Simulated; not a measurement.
# Zone-centre vibrations of BAs

BAs in the cubic space group F4̄3m, a = 4.783 Å. The modes were computed with r²SCAN from displaced atoms in supercells that cover a 6 × 6 × 6 mesh of wavevectors (a plane-wave cutoff of 500 eV and 12 × 12 × 12 k-points for the unit cell), at the computed lattice constants. Each line is drawn with a width of 6 cm⁻¹, chosen for the plot; the lines are those of transverse modes, and the longitudinal ones of polar modes lie higher.

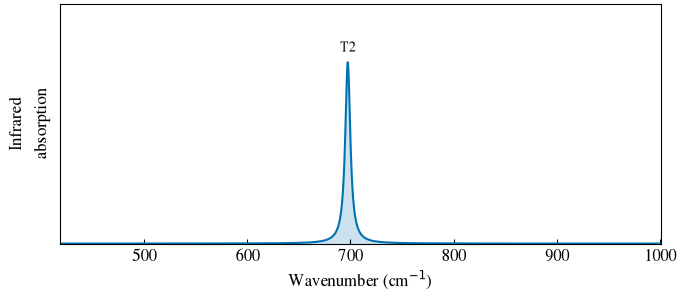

With two atoms in the primitive cell there are 3 optical modes. The two transverse ones lie at 697.4 cm⁻¹; the longitudinal one is lifted by its electric field.

Measured cost: 12 min on 1 × NVIDIA GB200 (shared by up to 2 runs) with 18 threads of Arm Neoverse V2, shared host (finite-displacement phonons and thermal conductivity, r2SCAN, BAs, 2 atoms in the unit cell, k-mesh 12×12×12, cutoff 500 eV, q-mesh 6×6×6, third-order supercell 3×3×3, dense mesh 23×23×23).
